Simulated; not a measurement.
# From density of states to photoemission: 1T-CdCl₂ monolayer

1T-CdCl₂ monolayer, with a = 3.850 Å in the plane. Calculated with the PBEsol functional (a plane-wave cutoff of 420 eV and 12 × 12 × 1 k-points). Each shell's density of states is weighted with its atomic cross section and broadened (Gaussian of 0.6 eV, Lorentzian of 0.05 eV). Atoms further below the surface count less.

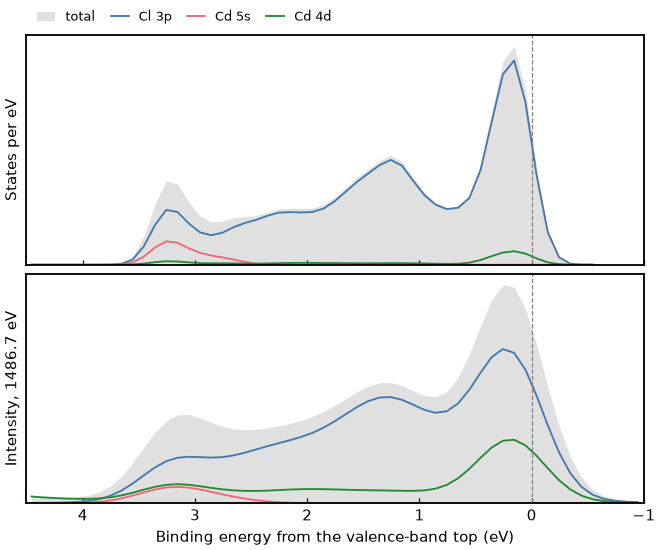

Of the filled states in the plot 90 % are Cl 3p, but they give 74 % of the intensity that these states yield at 1486.7 eV, since their cross section per electron is small. In the plot the spectrum peaks at 0.3 eV (Cl 3p, 71 %), 1.3 eV (Cl 3p, 88 %) and 3.1 eV (Cl 3p, 52 %). Other strong lines lie outside the plot: Cd 4d at 6.1 eV and Cl 3s at 13.1 eV. Measured levels of such inner shells lie deeper. Spin–orbit coupling, left out here, splits the Cd 4d line.

Kohn–Sham levels stand in for ionisation energies here, which is an approximation.

Cost of the run (SCF, states at listed k-points and DOS, PBEsol, CdCl2, 3 atoms, k-mesh 12×12×1, cutoff 420 eV): 3.9 s of wall time on 4 threads of Arm Neoverse V2, shared host.
